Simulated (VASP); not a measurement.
```
K F
1.0
     5.34370    0.00000    0.00000
     0.00000    5.34370    0.00000
     0.00000    0.00000    5.34370
K F
4 4
Direct
  0.00000 0.00000 0.00000
  0.00000 0.50000 0.50000
  0.50000 0.00000 0.50000
  0.50000 0.50000 0.00000
  0.50000 0.00000 0.00000
  0.00000 0.50000 0.00000
  0.00000 0.00000 0.50000
  0.50000 0.50000 0.50000
```

Space group Fm-3m.

Method: VASP 6.6.1, VASP Kohn-Sham DFT of a periodic cell, TPSS with D3, VASP PAW PBE potentials, gw, light.

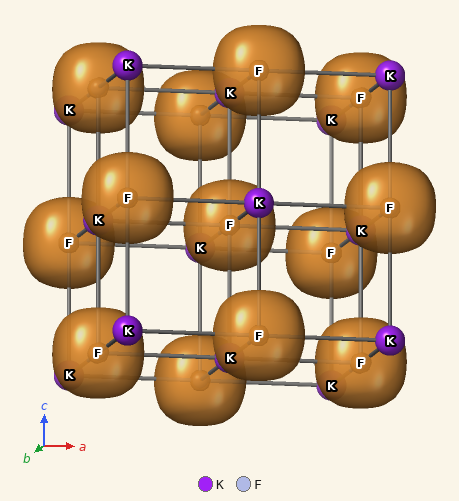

KF. Isosurface of the ELF at 0.6 (orange), seen at an oblique angle. Only the valence region is drawn (cores and ρ < 0.01 e/Å³ removed). Sticks mark near contacts.

In a PAW calculation such maps are meaningful between the atoms, not at the nuclei.

Describe the localisation domains.

Answer. The surface consists of four regions wrapped around F (the valence shell of each), counted in one cell of 8 atoms. Regions shared between cells count once.

Values along the shortest contacts:
K–F (2.67 Å): the ELF is about 0 at the midpoint; a closed-shell, largely ionic contact.

Does the calculation give a band gap?

Answer. It is gapped, with a Kohn–Sham gap of 6.7 eV on the k-point mesh (the band edges may lie off the mesh, which would make the gap smaller).

Run time: the TPSS+D3 single point behind this (8 atoms in its input) needed 6.6 min (wall time) on one MPI rank of Intel Xeon Platinum 8559C (Emerald Rapids). The host was shared, so the time is rough.
